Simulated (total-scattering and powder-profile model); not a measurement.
# Peak widths in the powder pattern of KAlCl₄: size and strain

KAlCl₄ in the monoclinic space group P2₁, with a = 7.183 Å, b = 10.481 Å, c = 9.273 Å and β = 93.1°. The lines were simulated for Cu Kα₁ and Kα₂ radiation with everything equal but the crystallites: large ones, ones of 30 nm and 8 nm, and ones with a microstrain of 0.2 %. The left panel shows the shape that the simulation gives one line, without its neighbours; the right one shows the widths of all lines. All widths are those of the Kα₁ line alone; the Kα₂ line beside it widens the peak that is measured.

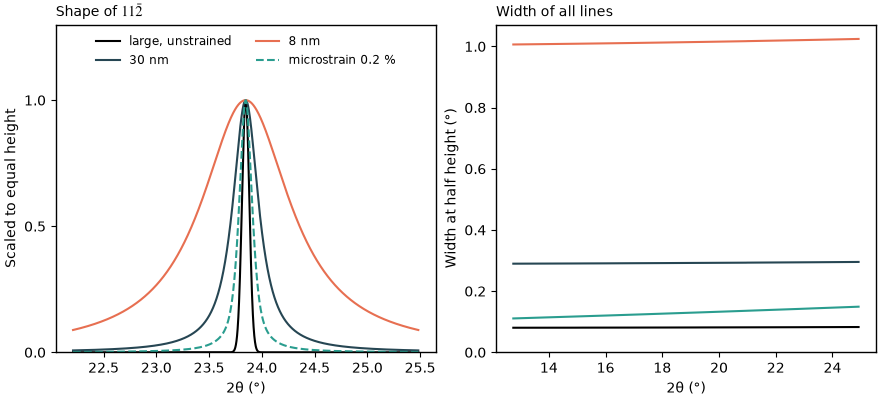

(112̄) at 23.8° is 0.082° wide for large, unstrained crystallites, which is the instrument's share, and 1.022° for crystallites of 8 nm. Scherrer's formula D = 0.9λ/(β cos θ), with the difference of 0.940° as β, gives 8.6 nm, close to the 8 nm put in. Microstrain, a spread of the lattice constants, broadens lines by 4ε tan θ and so acts most at high angles (0.111° to 0.149° wide over this range at 0.2 %), while the size broadens them by 1/cos θ, nearly evenly at low angles. That difference tells the two apart.
